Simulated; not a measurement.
## Run report: LiSi₃₂, single-point calculation

- system: LiSi₃₂ (defect cell, 33 atoms in the cell)
- method: DFT PBE, scalar-relativistic, plane waves, PAW, spin-polarised

The structure derives from a Materials Project entry. Figures and captions count atoms from 1; the log counts them from 0 in places.

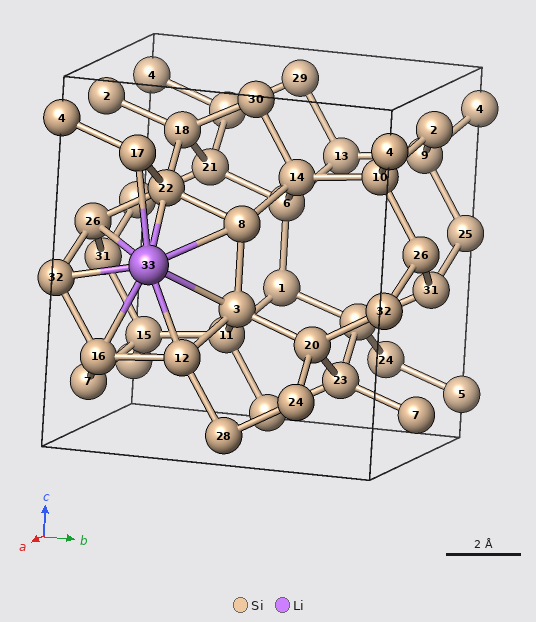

Figure 1. The structure as given in the input (ball-and-stick view of the cell of the calculation, seen slightly off an axis; atoms are numbered from 1 in the order of the input). An atom can appear more than once, as a periodic image. Near neighbours in the periodic cell (some may lie outside the picture): Si has 1 Li at 2.66 to 3.09 Å and 4 Si at 2.30 to 2.44 Å; Si has 4 Si at 2.30 to 2.41 Å; Li has 12 Si at 2.66 to 3.09 Å.

## The input
```yaml
crystal:
  lattice:
    - [-1.0e-06, -7.691861, 0.0]
    - [6.1674, 1.922965, 6.288814]
    - [-7.661131, 1.922965, 6.288814]
  atoms:
    - { symbol: Si, position: [0.2174568868, 0.4914854851, 0.3830924003] }
    - { symbol: Si, position: [0.4665230993, 0.9908571386, 0.8849931826] }
    - { symbol: Si, position: [0.7157986341, 0.4919060901, 0.3833476943] }
    - { symbol: Si, position: [0.9678028992, 0.9922751297, 0.8839928695] }
    - { symbol: Si, position: [0.0329946722, 0.0071490366, 0.1212026891] }
    - { symbol: Si, position: [0.2822284728, 0.507354062, 0.6216245769] }
    - { symbol: Si, position: [0.5302583143, 0.0055266428, 0.1223348738] }
    - { symbol: Si, position: [0.7813267229, 0.5083645056, 0.6221300995] }
    - { symbol: Si, position: [0.1624112744, 0.8849723761, 0.771009413] }
    - { symbol: Si, position: [0.6628676912, 0.8867129693, 0.7708862882] }
    - { symbol: Si, position: [0.4120446866, 0.384142526, 0.2693397493] }
    - { symbol: Si, position: [0.9109449013, 0.3857101199, 0.2646118351] }
    - { symbol: Si, position: [0.0861590816, 0.6135973827, 0.7349451736] }
    - { symbol: Si, position: [0.5864018733, 0.6153584892, 0.735324187] }
    - { symbol: Si, position: [0.3366453852, 0.1137979042, 0.235881619] }
    - { symbol: Si, position: [0.8359029059, 0.1124851655, 0.234435416] }
    - { symbol: Si, position: [0.0135438746, 0.2403436394, 0.8165193635] }
    - { symbol: Si, position: [0.5145059461, 0.2399430379, 0.8212631952] }
    - { symbol: Si, position: [0.2622551648, 0.7409311118, 0.318914298] }
    - { symbol: Si, position: [0.7621786746, 0.7386232691, 0.3141965314] }
    - { symbol: Si, position: [0.2405474605, 0.2586680591, 0.691153853] }
    - { symbol: Si, position: [0.7342932869, 0.2597919456, 0.6917599257] }
    - { symbol: Si, position: [0.483250566, 0.757123828, 0.1880763599] }
    - { symbol: Si, position: [0.9866879132, 0.7589528978, 0.1869388745] }
    - { symbol: Si, position: [0.1465364426, 0.0192794986, 0.5698720076] }
    - { symbol: Si, position: [0.6458075283, 0.02046083, 0.5699805383] }
    - { symbol: Si, position: [0.3952932074, 0.5187513996, 0.0686038129] }
    - { symbol: Si, position: [0.8957594471, 0.5222989518, 0.0650764706] }
    - { symbol: Si, position: [0.1035835341, 0.4786969729, 0.9352914943] }
    - { symbol: Si, position: [0.6021155213, 0.4806798717, 0.9359348736] }
    - { symbol: Si, position: [0.3535551209, 0.9803797371, 0.4373287169] }
    - { symbol: Si, position: [0.8518240127, 0.9738927619, 0.4372086333] }
    - { symbol: Li, position: [0.9448618499, 0.2762971984, 0.5093286886] }
magnetization:
  spin_polarized: true
basis:
  ecutwfc: 420
  fft_grid_basis: typed
kpoints:
  mp_grid: { grid: [2, 2, 1] }
hamiltonian:
  xc: pbe
  pseudopotentials: { kind: paw }
scf:
  occupations: { method: gaussian, width: 0.05 }
  n_extra_bands: 13
output:
  forces: true
  stress: false
  eigenvalues: true
  bader: false
  write_density: false
  volumetric_format: npy
  populations: true
  band_densities:
    - { e_range: [-0.25, 0.25] }
    - { e_range: [-1.2, 0.0] }
    - { e_range: [0.0, 1.2] }
  dos:
    e_range: [-30, 8]
    de: 0.02
    method: { smearing: { sigma: 0.03, scheme: gaussian } }
    projected: { site_lists: { Li: [Li], Si: [Si] } }
checkpoint:
  read: start.run
  write: ck
  compress: false
  write_wavefunctions: false
  write_every: 100000
```

Command:
```bash
dft run input.yaml --threads 4 --pin off --max-ram 10240MiB --backend cpu --events-out ev --progress --plain --runs-dir out
```

## The program's output
```
Warning: checkpoint.read: spin seed differs: saved 60fa6f287a47…, current d17f59e721c1…; the loaded state replaces the seed-built initial guess (but the starting_ns of a DFT+U solve that opens without the state's occupation matrices), so the run may converge into the producing seed's basin, or, where the symmetry group that follows from this deck's starting moments and starting_ns does not hold the saved magnetisation, lose that magnetisation at its first build. Where atoms have moved since the state was saved, this difference can also decide whether moments are moved with them. A self-consistent run of this deck without the state starts from its starting moments and, under a DFT+U term, its starting_ns
scf.n_extra_bands = 13 over 66 filled bands (N_el = 131.0): the run solves 79 bands
Engine: dft, x86_64-unknown-linux-gnu
Pseudopotentials: kind: paw
Pseudopotential: Si, paw, valence charge 4, recommended cutoff 420 eV (normal), Si.paw
Pseudopotential: Li, paw, valence charge 3, recommended cutoff 420 eV (normal), Li.paw
Functional definition: PBE
  parameter kappa = 0.804
  parameter beta = 0.06672455060314922
  exchange = pbe_x(kappa = kappa, mu = beta*pi^2/3)
  correlation = pbe_c(beta = beta)
Crystal: 33 atoms, lattice volume = 668.923 Å³
Basis set: ecut = 420 eV, 13067 PW (Γ), exchange–correlation on 108×128×144 points (8 copies of the dense FFT grid, shifted against one another)
Bands: 79, of which v1, the nominal top of the filled ones, is band 66 counted from 1 (65 counted from 0)
Symmetry: 1 space group operations
Space group: P1 (ITA 1), of the structure as read, at distance tolerance 8.7e-5 Å
k-points: 4
Non-local potential: Si, projectors of the file, l = 0: 2, l = 1: 2, l = 2: 2
Non-local potential: Li, projectors of the file, l = 0: 3, l = 1: 2, l = 2: 1
PAW form: soft (Blöchl's): semilocal exchange-correlation on the pseudo side does not see the compensation charge
PAW one-centre angular grid: Si, 110 points (default); XC on 64 Gauss nodes
PAW one-centre angular grid: Li, 110 points (default); XC on 64 Gauss nodes
Initial density: read from a saved state, or passed on in memory by an earlier SCF of this step, an earlier step, the calling program or the single point that the run made first
Stability of the state it starts from, as read at its close in the collinear treatment: not read negative (Ritz values of 1 − χ₀K, real part plus size of imaginary part, from 0.099 to 0.24, by its mixing steps under no symmetry); its run was given moments
Initial wavefunctions: pseudopotential atomic-orbital guess
Functional: x = pbe(κ = 0.804, μ = 0.2195149727645171), c = pbe(β = 0.06672455060314922)
iter 1 solved again at ethr=2.78e-7 eV; its pass at ethr=3.10e-3 eV (dr2=3.64e-4 eV) is discarded
SCF iter   1: F=—  HF=-20547.828062 eV  |F-HF|=—  |Δ(HF+E_count)|=         —  Δρ=4.15e-7 (↑4.12e-7 ↓4.15e-7)  dr2=6.70e-9  dr2_m=7.80e-11  M=0.000 μB ∫|m|=0.000 μB  β_m=0.30  ethr=2.78e-7  ⟨swp⟩=4.2  Hψ=5276  notcnv=0
eigensolver tolerance schedule: the retry pair's looser diagonalisation over-reported the residual by 54329.09 of it (diagonalisation noise at an unbounded share of the residual, at the tolerance the schedule requests for it); recorded, not acted on — ethr = c·dr2/N_el stays at c = 1.0e-1
preconditioner: auto → Kerker (q_TF=auto, 2.079 Å⁻¹)  [metal: Δε(μ)=0.031 eV  Ē_g=6.867 eV  σ=0.050 eV  W_gap=0.34  n_scr=106 (ndim 8)  ℏωp=16.3 eV  f_vac=0.000  D(μ)=10.32/eV (n_scr^D=50)]
spin=Collinear: Kerker preconditioning applied to the charge; magnetization (m = ρ↑ − ρ↓) channel mixes plain (no charge-response kernel on spin).
SCF iter   2: F=—  HF=-20547.827984 eV  |F-HF|=—  |Δ(HF+E_count)|=   7.85e-5  Δρ=2.15e-7 (↑2.15e-7 ↓2.11e-7)  dr2=3.82e-9  dr2_m=5.96e-11  M=0.000 μB ∫|m|=0.000 μB  β_m=0.32  ethr=5.12e-12  ⟨swp⟩=11.8  Hψ=3006  notcnv=0
SCF iter   3: F=-20547.827984 eV  HF=-20547.827984 eV  |F-HF|=6.33e-10  |Δ(HF+E_count)|=  2.69e-10  Δρ=1.81e-7 (↑1.81e-7 ↓1.81e-7)  dr2=2.93e-9  dr2_m=4.57e-11  M=0.000 μB ∫|m|=0.000 μB  ethr=2.92e-12  ⟨swp⟩=1.0  Hψ=1302  notcnv=0
SCF 1 converged in 3 iterations: F = -20547.827984 eV  dr2 = 2.93e-9
  greatest PAW one-centre occupation: 1.000 electrons in one spin orbital (limit 2), on the Li atom at site 32 (counted from 0), in its partial waves of l = 0
NSCF: frozen V_eff on 2 k-points
SCF converged after 3 iterations
Magnetization: 0.0003 μB (65.5002 up, 65.4998 down)
Absolute magnetization: 0.0004 μB (∫|ρ↑−ρ↓|, with the PAW one-centre terms)
Spin contamination: 0.0000 ħ² per cell (⟨S²⟩ above its minimum at these occupations)
Per-site moments (μB) at R_I (Å): [(1.4328003972573957e-6, 0.9655463088272813), (6.003344923414295e-7, 0.9636415226334838), (1.5428755061587765e-6, 0.963464873763199), (1.318740599485496e-6, 0.9655972024002173), (1.2644196210454243e-6, 0.9634518106306255), (2.1595405436110534e-6, 0.9709161731926593), (1.729315785198102e-6, 0.9641879377593993), (2.3787706343145715e-6, 0.9706534510528283), (3.1188744053867897e-6, 0.9790184223049568), (2.6919238686545026e-6, 0.9799149852437966), (1.5821280339451998e-6, 0.9793496000718135), (2.2812244947118486e-6, 0.9895243530291559), (2.8055186433759658e-6, 0.9791107742123741), (4.718934110495189e-6, 0.9802227974951241), (1.5976689950880917e-6, 0.979142173184862), (2.0647006699827633e-6, 0.9814878600805182), (4.818448723578504e-6, 0.9548090674142256), (9.669168684583876e-6, 0.950675574842868), (2.911297965963682e-6, 0.9572174575739919), (3.475324331293301e-6, 0.9528144332133659), (6.393959354841166e-6, 0.950675574842868), (6.551671015514343e-6, 0.9526192969692798), (3.0980544994707473e-6, 0.9561085461562207), (3.10878238455897e-6, 0.9550173775435676), (3.54165183600802e-6, 0.962552378064683), (3.3082807712171496e-6, 0.9622653929701941), (1.728921944617043e-6, 0.9561085461562207), (1.8368112337970937e-6, 0.9550173775435676), (3.510166268899517e-6, 0.9548090674142256), (2.411572596762932e-6, 0.9552951104395706), (1.3088154228080378e-6, 0.9576338504535548), (1.738367859817274e-6, 0.9528144332133659), (5.207985452509758e-6, 1.0988156894448253)]
Free energy (F): -20547.827984 eV
Harris-Foulkes:  -20547.827984 eV  (|F-HF|=6.33e-10)
Internal energy: -20547.815089 eV  (E = F + TS)
E sigma→0 (E₀):  -20547.821536 eV
Entropy (-TS):   -0.012895 eV (-0.391 meV/atom)
Fermi energy:    6.565074 eV
--- Per-component energies (eV) ---
  E_band       = 32.867214
  E_kinetic    = 1316.795802
  E_local      = -1227.602687  (includes V_loc(G=0)·N_el)
  E_nonlocal   = 796.692010
  E_hartree    = 374.871654
  E_xc         = -1777.411746
  E_vxc        = -1510.608400  (∫ρ·V_xc dr)
  E_paw        = -16430.271840  (= ΣΔE_a)
  E_vpaw       = -92.152483  (= ΣTr[D̂ρ^β])
  E_aug_tail   = 0.000210  (compensation charges beyond the density's cutoff)
  E_ewald      = -3600.888493
  E_smearing   = -0.012895  (= −TS)
  E_closure    = -0.000000  (closes the sum)
  Σ components = -20547.827984   (vs F -20547.827984, Δ=0.00e0)
--- Forces (eV/Å), atoms counted from 1 ---
  atom   1  Si     0.00663444     0.00108495     0.01437660
  atom   2  Si     0.00788599    -0.02372998    -0.00585783
  atom   3  Si    -0.03598922    -0.03247268     0.00132596
  atom   4  Si     0.00872456     0.02211899    -0.00457149
  atom   5  Si     0.00958412     0.01219114     0.02122423
  atom   6  Si    -0.00109633     0.00738661    -0.02139379
  atom   7  Si     0.00347475     0.00051085     0.01716341
  atom   8  Si     0.01542002     0.00499779    -0.02260737
  atom   9  Si     0.02850153     0.00741563    -0.00232531
  atom  10  Si    -0.03138608    -0.01866815    -0.00128935
  atom  11  Si     0.00308484     0.01570241    -0.01804851
  atom  12  Si     0.02087281     0.01464480    -0.01058303
  atom  13  Si    -0.00279857    -0.02283220     0.02107057
  atom  14  Si    -0.01552411    -0.00143684    -0.00578801
  atom  15  Si    -0.02330834    -0.00997390    -0.00511074
  atom  16  Si    -0.00188928    -0.00290395     0.00940889
  atom  17  Si    -0.02991830    -0.01488733     0.03357011
  atom  18  Si    -0.01145074     0.02230431     0.00477434
  atom  19  Si     0.00133528    -0.01214638     0.00969296
  atom  20  Si    -0.00901336     0.00493485    -0.02458447
  atom  21  Si    -0.00773675     0.03008394     0.00409104
  atom  22  Si    -0.02601792     0.00446232    -0.02956254
  atom  23  Si    -0.00040399     0.01578641    -0.00217791
  atom  24  Si     0.00224839    -0.02188494     0.01240072
  atom  25  Si     0.00615096    -0.03606109    -0.00255948
  atom  26  Si     0.02356576     0.02205013    -0.03036329
  atom  27  Si     0.00607139     0.00085387     0.00568538
  atom  28  Si    -0.00711721    -0.00914574    -0.00072277
  atom  29  Si     0.02064551    -0.00423350     0.01681982
  atom  30  Si     0.00175521     0.01539188     0.01539855
  atom  31  Si     0.01553656     0.01772162    -0.02381204
  atom  32  Si     0.03018602    -0.00153791     0.01717364
  atom  33  Li    -0.00803527    -0.00772694     0.00718515
  max |Σ_I F_I| component: 7.32e-6 eV/Å
--- Band table (eV; the first three rows and the last of 8) ---
  k-point 0 ↑: bands = ["-40.9346", "-6.0992", "-5.3053", "-4.9011", "-4.1473", "-3.9658", "-3.9205", "-3.8534", "-3.6426", "-3.6145", "-3.6081", "-3.5794", "-3.1555", "-3.1250", "-3.0870", "-2.1888", "-2.1717", "-1.6399", "-1.5983", "-1.2124", "-0.7085", "-0.6888", "-0.6708", "-0.5329", "-0.5198", "-0.0416", "-0.0001", "0.3244", "0.6339", "0.8092", "1.3811", "1.5053", "1.7467", "1.7871", "1.9116", "2.4567", "2.4778", "2.5209", "2.5661", "2.6003", "2.6253", "3.0510", "3.0850", "3.1625", "3.2163", "3.2914", "3.3258", "3.5265", "3.5403", "3.5873", "3.7720", "3.8104", "3.9445", "3.9724", "3.9811", "4.4295", "4.4412", "4.5460", "4.9451", "4.9467", "5.2079", "5.2816", "5.3379", "5.7107", "6.1006", "6.3008", "6.5495", "6.7186", "6.8101", "7.2596", "7.3733", "7.4368", "7.4826", "7.5649", "7.6707", "7.8995", "7.9978", "8.0021", "8.2579"]
  k-point 1 ↑: bands = ["-40.9346", "-5.7581", "-5.7080", "-4.7742", "-4.7281", "-3.9408", "-3.9269", "-3.9133", "-3.8704", "-3.8334", "-3.3877", "-3.2692", "-2.7911", "-2.5929", "-2.5583", "-2.5269", "-2.2353", "-1.7425", "-1.0683", "-0.9269", "-0.8977", "-0.8562", "-0.8065", "-0.5742", "-0.3654", "-0.3509", "-0.2421", "-0.2069", "0.0518", "0.8084", "0.8515", "1.4846", "1.5082", "1.7007", "2.0723", "2.2007", "2.3596", "2.5019", "2.6999", "2.8504", "2.8798", "3.0876", "3.1917", "3.2452", "3.2526", "3.5383", "3.5923", "3.8316", "3.8962", "4.0843", "4.1436", "4.1806", "4.1912", "4.2007", "4.2335", "4.3081", "4.6188", "4.8234", "4.8329", "4.9868", "5.0424", "5.0522", "5.0575", "5.1625", "5.1815", "6.5808", "6.6669", "6.8380", "7.0433", "7.2895", "7.3079", "7.3840", "7.4211", "7.5329", "7.6229", "7.6851", "7.7693", "7.8436", "7.9095"]
  k-point 2 ↑: bands = ["-40.9346", "-5.5316", "-5.4933", "-4.8743", "-4.8545", "-4.4133", "-4.3867", "-3.6351", "-3.6157", "-3.4598", "-3.4407", "-3.3114", "-3.2541", "-2.9894", "-2.9549", "-2.4663", "-2.4578", "-1.6631", "-1.6442", "-0.8273", "-0.7830", "-0.7794", "-0.7753", "0.2212", "0.2289", "0.7944", "0.8224", "1.0624", "1.1255", "1.2831", "1.3548", "1.4511", "1.4924", "1.9215", "1.9784", "2.0503", "2.0722", "2.1354", "2.1724", "2.5219", "2.5663", "2.7423", "2.7806", "2.8864", "2.9054", "3.1079", "3.1732", "3.2019", "3.2525", "3.2738", "3.2837", "3.4361", "3.5256", "3.6650", "3.6937", "4.0672", "4.0797", "4.1863", "4.2160", "4.4537", "4.5205", "4.6078", "4.6405", "5.2467", "5.3005", "7.1886", "7.2552", "7.7919", "7.8533", "7.8897", "7.9878", "8.0460", "8.1643", "8.2426", "8.2652", "8.4370", "8.4841", "8.7072", "8.8146"]
  k-point 3 ↓: bands = ["-40.9346", "-5.3519", "-5.3457", "-4.9841", "-4.9651", "-4.4632", "-4.4242", "-4.1616", "-4.1436", "-3.5640", "-3.5507", "-3.1705", "-3.1384", "-2.4196", "-2.4081", "-1.8842", "-1.8599", "-1.6191", "-1.5873", "-0.8972", "-0.8783", "-0.8406", "-0.8123", "-0.4608", "-0.4459", "0.8041", "0.8487", "0.9240", "0.9349", "1.0794", "1.1090", "1.2885", "1.3330", "1.5316", "1.6241", "1.9698", "1.9988", "2.3182", "2.3748", "2.5365", "2.5423", "2.6176", "2.6431", "2.7820", "2.8306", "2.9420", "2.9875", "3.4536", "3.5025", "3.8886", "3.9279", "3.9513", "3.9871", "4.0070", "4.0399", "4.1010", "4.1243", "4.4489", "4.5064", "4.6288", "4.6534", "4.7803", "4.7859", "4.9013", "4.9528", "7.3194", "7.3463", "7.5857", "7.6200", "7.8732", "7.9343", "7.9721", "8.0371", "8.2601", "8.3521", "8.3757", "8.3862", "8.5938", "8.6813"]
--- Löwdin populations: 33 sites ---
  site symbol       q [e]    m [muB]
     0     Si      4.0034     0.0000
     1     Si      3.9584     0.0000
     2     Si      4.0040     0.0000
     3     Si      3.9612     0.0000
     4     Si      3.9591     0.0000
     5     Si      4.0044     0.0000
     6     Si      3.9606     0.0000
     7     Si      4.0032     0.0000
     8     Si      3.9432     0.0000
     9     Si      3.9441     0.0000
    10     Si      3.9474     0.0000
    11     Si      4.0353     0.0000
    12     Si      3.9524     0.0000
    13     Si      3.9331     0.0000
    14     Si      3.9503     0.0000
    15     Si      3.9840     0.0000
    16     Si      4.0062     0.0000
    17     Si      3.9668     0.0000
    18     Si      3.9842     0.0000
    19     Si      3.9646     0.0000
    20     Si      4.0835     0.0000
    21     Si      4.0862     0.0000
    22     Si      3.9872     0.0000
    23     Si      3.9888     0.0000
    24     Si      3.9754     0.0000
    25     Si      3.9746     0.0000
    26     Si      3.9523     0.0000
    27     Si      3.9329     0.0000
    28     Si      3.9543     0.0000
    29     Si      3.9498     0.0000
    30     Si      3.9562     0.0000
    31     Si      4.0413     0.0000
    32     Li      2.2546     0.0000
  spilling = 0.010665 (of n_electrons = 131.000000)
--- Band densities, each state counted as filled ---
  window                                       electrons  max residual (eV)  cut levels
  e_range: [-0.25, 0.25]             1.250000 + 1.250000             1.5e-4           0
  e_range: [-1.2, 0]                 1.000000 + 1.000000             1.8e-6           0
  e_range: [0, 1.2]                  6.250000 + 6.250000             1.2e-4           0
```

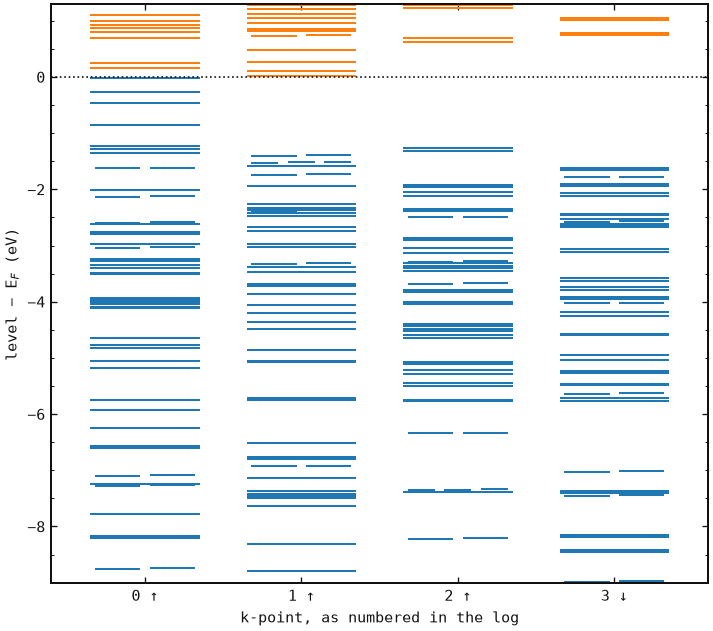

Figure 2. Kohn–Sham levels near the Fermi level (dotted) at the few k-points that the log prints; levels within 0.02 eV of each other stand side by side. The system is metallic on the full mesh.

## Summary

- outcome: converged
- electrons treated: 131
- free energy: −20547.8280 eV
- Fermi energy: 6.565 eV
- gap on the k-point mesh: none (metallic)
- net moment of the cell: 0.00 μB
- integrated absolute moment: 0.00 μB
- largest force (length of the vector): 0.048 eV/Å
- hardware: 4 threads of Intel Xeon (Granite Rapids), 32 GiB of memory available, shared host
- wall time: 8.2 s (CPU time 32 s)
- peak memory: 1.8 GiB

## Notes

Warnings of the run: the state was not tested for a lower one. The k-point mesh is coarse for a cell of this size, so the results may not be converged.
